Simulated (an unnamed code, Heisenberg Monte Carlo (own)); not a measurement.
**From J_ij to an ordering temperature, by hand: Cobalt**

The couplings of Cobalt come from one DFT run. What ordering temperature do they give in mean field, and can the program's values be reproduced by hand?

Calculated with the unnamed code; PBE; plane-wave spin-polarised DFT, collinear, default PAW files, exchange couplings from one run's states.

In doubt: couplings from runs with rigid moments are approximate, which bears on exchange couplings and what follows from them; warnings of the run leave room for a lower electronic state (unnamed code), so energies may not be the lowest and differences between runs may mislead.

**1. Set-up**

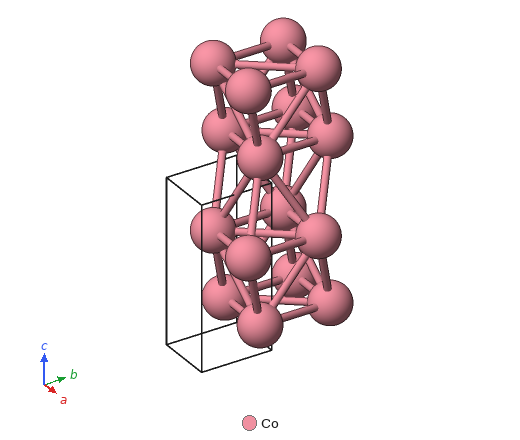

The cell as given, slightly off an axis (cobalt pink). 2×2×2 cells are drawn.

**2. Given**

input.yaml reads:

```yaml
crystal:
  lattice:
    - [2.5074, 0.0, 0.0]
    - [-1.2537, 2.1714720974, 0.0]
    - [0.0, 0.0, 4.0699]
  atoms:
    - { symbol: Co, position: [0.3333333333, 0.6666666667, 0.25], spin: 1.7 }
    - { symbol: Co, position: [0.6666666667, 0.3333333333, 0.75], spin: 1.7 }
magnetization:
  spin_polarized: true
kpoints:
  mp_grid: { grid: [18, 18, 10] }
  band_path:
    path:
      - [0.0, 0.0, 0.0]
      - [0.5, 0.0, 0.0]
      - [0.3333333333, 0.3333333333, 0.0]
      - [0.0, 0.0, 0.0]
      - [0.0, 0.0, 0.5]
      - [0.5, 0.0, 0.5]
      - [0.3333333333, 0.3333333333, 0.5]
    npoints: 11
hamiltonian:
  xc: pbe
scf:
  occupations: { method: fermi_dirac, width: 0.1 }
  lower_state_search: "off"
output:
  write_bands: true
  eigenstates:
    nscf_kmesh: { grid: [22, 22, 12] }
    top_band: c34
    exchange_couplings: { magnetic: [{ species: Co }], moments: rigid }
checkpoint:
  read: ground.run
```

The run is started by

```bash
$ dft run input.yaml --threads 2 --pin off --max-ram 5120MiB --backend cpu --events-out ev --progress --plain --runs-dir out
```

Numbers of over 12 decimals in the logs are rounded to 6 here.

What it wrote:

```text
[...]
k-point 0 ↑: bands = [... 13 lower, 15.9618, 15.9618, 16.3086, 16.3086, 17.3724, 17.3724, 18.0253, 24.2940, ... 2 higher]
  k-point 1 ↑: bands = [... 13 lower, 15.9352, 15.9352, 16.3703, 16.3703, 17.3672, 17.3672, 17.6207, 24.8967, ... 2 higher]
  k-point 2 ↑: bands = [... 13 lower, 15.8639, 15.8639, 16.5210, 16.5210, 16.7655, 17.3457, 17.3457, 26.3723, ... 2 higher]
  k-point 221 ↓: bands = [... 13 lower, 16.5135, 18.0713, 18.0713, 19.3119, 19.3119, 24.4027, 24.4027, 26.0715, ... 2 higher]
[key lines of the parts left out:]
SCF converged after 2 iterations
Magnetization: 3.2348 μB (18.6174 up, 15.3826 down)
Free energy (F): -10252.327872 eV
Fermi energy:    18.239945 eV
```

Run time: 2.5 min. Hardware: 2 threads of Arm Neoverse V2, shared host; peak memory 0.79 GiB; 5.1 min of CPU time.

This run about the ferromagnetic state, at rigid moments, gave the couplings below. The convention is E = −Σ J_ij e_i·e_j over ordered pairs of unit vectors, so every pair counts twice and J > 0 favours parallel moments. The Co atoms that carry the moments see the same couplings, so one of them stands for all; s is +1 for neighbours whose moment is parallel in this state and −1 for opposed ones.

| distance (Å) | neighbours z | s | J (meV) |
| --- | --- | --- | --- |
| 2.50 | 6 | +1 | 14.9 |
| 2.51 | 6 | +1 | 13.8 |
| 3.54 | 6 | +1 | 1.81 |
| 4.07 | 2 | +1 | 3.5 |
| 4.34 | 12 | +1 | 1.29 |
| 4.34 | 6 | +1 | 1.53 |
| 4.78 | 12 | +1 | -0.38 |
| 5.01 | 6 | +1 | -1 |
| 5.60 | 12 | +1 | 0.216 |
| 5.95 | 12 | +1 | 0.112 |
| 6.14 | 6 | +1 | 0.346 |
| 6.27 | 6 | +1 | 0.0496 |
| 6.46 | 12 | +1 | 0.0795 |
| 6.63 | 12 | +1 | -0.233 |
| 6.63 | 12 | +1 | -0.309 |

Shells beyond 6.63 Å are left out: from this cut on the running sum stays, over the next shells, within 2.5 % of the sum out to 7.9 Å, so closeness to the program's value is partly built in; the exercise shows the formula.

**3. Mean-field temperature**

Replace the neighbours of one spin by their thermal mean, ⟨e_j⟩ = s_j m ẑ. Since each pair enters the energy twice, the spin feels E = −h e_z with h = 2 J₀ m and J₀ = Σ z s J. A classical unit vector in this field has m = L(h/k_BT), and the Langevin function starts as L(x) ≈ x/3. A solution with m ≠ 0 first appears where 2 J₀/(3 k_BT) = 1.

| distance (Å) | z × s × J | term (meV) | running J₀ (meV) | 2 J₀/3k_B (K) |
| --- | --- | --- | --- | --- |
| 2.50 | 6 × (+1) × (14.9) | 89.4 | 89.4 | 692 |
| 2.51 | 6 × (+1) × (13.8) | 82.8 | 172 | 1332 |
| 3.54 | 6 × (+1) × (1.81) | 10.9 | 183 | 1416 |
| 4.07 | 2 × (+1) × (3.5) | 7 | 190 | 1470 |
| 4.34 | 12 × (+1) × (1.29) | 15.5 | 206 | 1590 |
| 4.34 | 6 × (+1) × (1.53) | 9.18 | 215 | 1661 |
| 4.78 | 12 × (+1) × (-0.38) | -4.56 | 210 | 1626 |
| 5.01 | 6 × (+1) × (-1) | -6 | 204 | 1580 |
| 5.60 | 12 × (+1) × (0.216) | 2.59 | 207 | 1600 |
| 5.95 | 12 × (+1) × (0.112) | 1.34 | 208 | 1610 |
| 6.14 | 6 × (+1) × (0.346) | 2.08 | 210 | 1626 |
| 6.27 | 6 × (+1) × (0.0496) | 0.298 | 210 | 1628 |
| 6.46 | 12 × (+1) × (0.0795) | 0.954 | 211 | 1636 |
| 6.63 | 12 × (+1) × (-0.233) | -2.80 | 209 | 1614 |
| 6.63 | 12 × (+1) × (-0.309) | -3.71 | 205 | 1585 |

With k_B = 0.08617 meV/K: T = 2 × 204.9 / (3 × 0.08617) = 1585 K. The program, summing all shells, gives 1598 K.

**4. A check against total energies**

The energy of a collinear order is −Σ z s J a spin, with the signs s of that order. Summed by program over every pair out to 7.9 Å, against the free energies of self-consistent runs at a smearing of 0.1 eV (meV a magnetic atom, above «ferro ++»; q in fractions of the reciprocal vectors of the smallest cell):

| typed order | from the couplings | self-consistent | largest moment (μB) |
| --- | --- | --- | --- |
| antiferro q=(0,0,1/2) +−+− | 125 | 118 | 1.50 |

**5. Summary of results**

- J₀ from the table: 205 meV
- mean-field temperature by hand: 1585 K
- mean-field temperature of the program: 1598 K

**Reading.** The table gives J₀ = 205 meV and a mean-field temperature of 1585 K, 0.79 % from the program's value. Summed by distance, the neighbours at 2.50 Å support the order most, with 89.4 meV. The negative terms, 4 of 15, work against the order and lower J₀ by 17.1 meV together. The couplings miss the energies of the other orders by up to 6 %; leaving out the last 1 Å of pairs moves the sums by up to 0.331 meV. Fluctuations lower the estimate: 1277 K by Tyablikov, 1250 K by Monte Carlo (own code), smoothed heat-capacity peak and 1386 K by its susceptibility peak, against 1598 K in mean field.

To bear in mind: This exercise is set only for crystals whose listed pairs give the program's mean-field value within 4 %, so that agreement is no test of the method. Temperatures are for classical spins of fixed length. Couplings at rigid moments can miss size and sign. Moments collapsed or turned in other starts, so a Heisenberg model is a rough guide here. The cell is a database entry; whether it is the phase that this substance takes at low temperature was not checked, so the results belong to this structure alone. The program's own search for lower states was off in the run that this rests on.

[Logs and program files are shortened in this print: banners, set-up blocks, solver, clock and traceback lines can be left out without a mark of their own.]

[Logs are printed without paths, hosts, clocks, repeated set-up lines and the standing remarks that a program may print on its own settings, such as how far it seeks lower states.]

[Hosts, paths, dates, database ids (printed as entryN), source tags and the programs' standing remarks are cut or masked in the printed files.]

[Where a cell is said to come from a database of computed structures, the database is the Materials Project.]
